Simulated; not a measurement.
# SiH₄ClOF: single-point calculation

The run: single-point calculation of SiH₄ClOF. Method and program: RKS PBE0-D4/def2-TZVPP.

The geometry is the product side of a reaction. The reaction was set up to form Si1–O7 and F2–H6 and to break Si1–F2 and H6–O7 (atoms counted from 1 in the order of the input); sticks are drawn by distance alone. The geometry comes from this level: PBE0-D4/def2-TZVP.

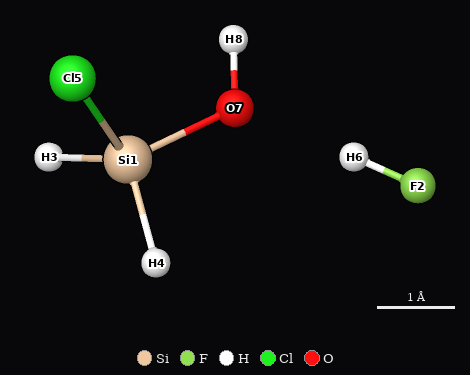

**Figure 1.** The structure as given in the input (ball-and-stick view, seen at a tilt; atoms are numbered from 1 in the order of the input).

Key numbers

```csv
quantity,value
outcome,converged
total energy,−25223.0369 eV
mean-field energy,−25222.9233 eV
dispersion energy,−0.1136 eV
SCF solution under orbital rotations,stable
HOMO,−9.39 eV
LUMO,−0.39 eV
hardware,"4 threads of Arm Neoverse V2, 23 GiB of memory available, shared host"
wall time,1.4 s (CPU time 5 s)
peak memory,0.42 GiB
```

Input
```yaml
crystal:
  periodic: [false, false, false]
  atoms:
    - {symbol: Si, position_ang: [-0.582668, 0.826110, -0.271891]}
    - {symbol: F, position_ang: [0.512644, -2.620713, 0.965452]}
    - {symbol: H, position_ang: [-0.745772, 1.404612, -1.621860]}
    - {symbol: H, position_ang: [-1.766847, 0.097477, 0.210959]}
    - {symbol: Cl, position_ang: [-0.157830, 2.372936, 0.994728]}
    - {symbol: H, position_ang: [0.579144, -1.797081, 0.525103]}
    - {symbol: O, position_ang: [0.642769, -0.281306, -0.262859]}
    - {symbol: H, position_ang: [1.518561, -0.002135, -0.539531]}
basis:
  gaussian: {orbitals: def2-TZVPP}
hamiltonian: {xc: pbe0, dispersion: d4}
output: {orbitals: {seedname: orbitals}}
```

Command:
```bash
dft run in.yaml --threads 4 --pin off --events-out ev --progress --plain --max-ram 9574MiB
```

Log
```
Functional definition: PBE0
  name "PBE0"
  cite "Adamo & Barone, J. Chem. Phys. 110, 6158 (1999) doi:10.1063/1.478522"
  cite "Perdew, Burke & Ernzerhof, Phys. Rev. Lett. 77, 3865 (1996) doi:10.1103/PhysRevLett.77.3865"
  parent pbe
  parameter a = 0.25
  parameter kappa = 0.804
  parameter beta = 0.06672455060314922
  exchange = (1 - a)*pbe_x(kappa = kappa, mu = beta*pi^2/3) + a*exact_x
  correlation = pbe_c(beta = beta)
1159 factors; their error is unknown
mean field evaluation 1: about -25218.1447 eV, gradient 5.7e1 eV
mean field evaluation 2: about -25211.9810 eV, gradient 8.3e1 eV
mean field evaluation 4: about -25222.8402 eV, gradient 3.7e0 eV
mean field evaluation 8: about -25222.8578 eV, gradient 1.8e-2 eV
mean field -25222.92332092 eV, -926.9253353322 hartree, gradient 7.5e-5 eV, S^2 0.000000; 0 other end points of the search recorded, 0 dependent functions left out
reference -25222.92334767 eV, -926.9253363155 hartree; 26, 26 occupied and 176, 176 virtual orbitals, 1159 factors
Total energy: -25223.03689909 eV, -926.9295092530 hartree
```

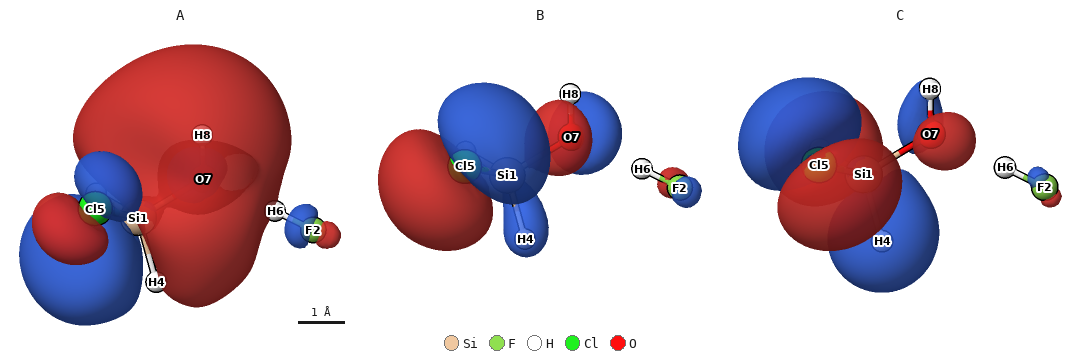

**Figure 2.** Three frontier orbitals at ±0.06 Å⁻³ᐟ² (blue and red are the two phases). B is the HOMO−1 (−9.84 eV). C is the HOMO (−9.39 eV). A is the LUMO (−0.39 eV). By Hirshfeld shares it lies mainly on Si1 (40 %), H8 (20 %), O7 (15 %) and Cl5 (10 %). The HOMO–LUMO gap is 9.00 eV between the orbital energies.

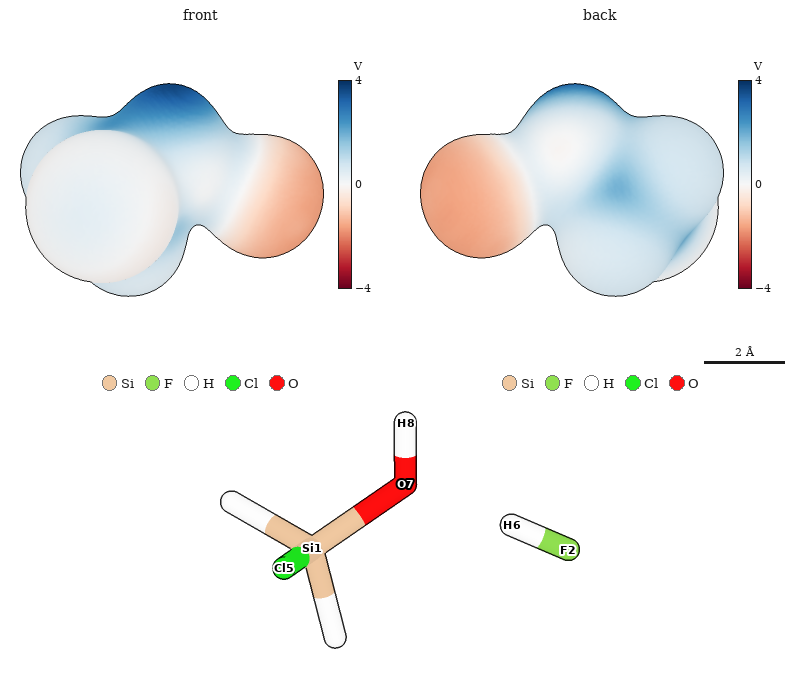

**Figure 3.** The molecular electrostatic potential painted on the density surface at 0.002 e/bohr³, seen at a tilt and from behind; red is negative and blue positive. The bare structure is drawn below in the same view. A positive charge is drawn to the negative regions and a negative charge to the positive ones.

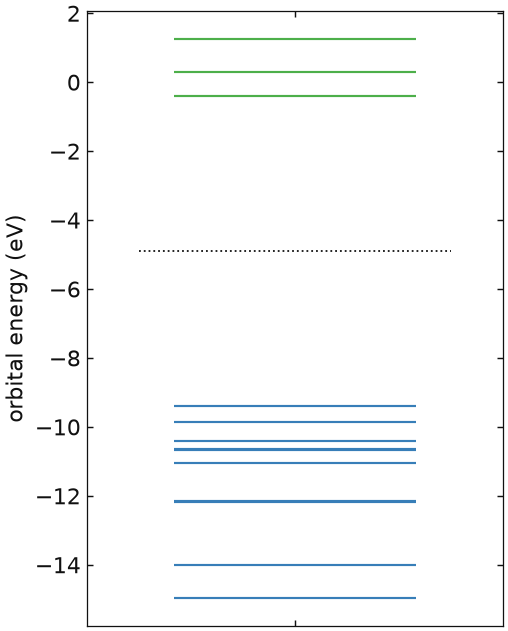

**Figure 4.** Orbital energies near the frontier; the dotted line parts filled from empty levels, and levels within 0.02 eV of each other stand side by side. Highest filled −9.39 eV, lowest empty −0.39 eV, 9.00 eV apart.
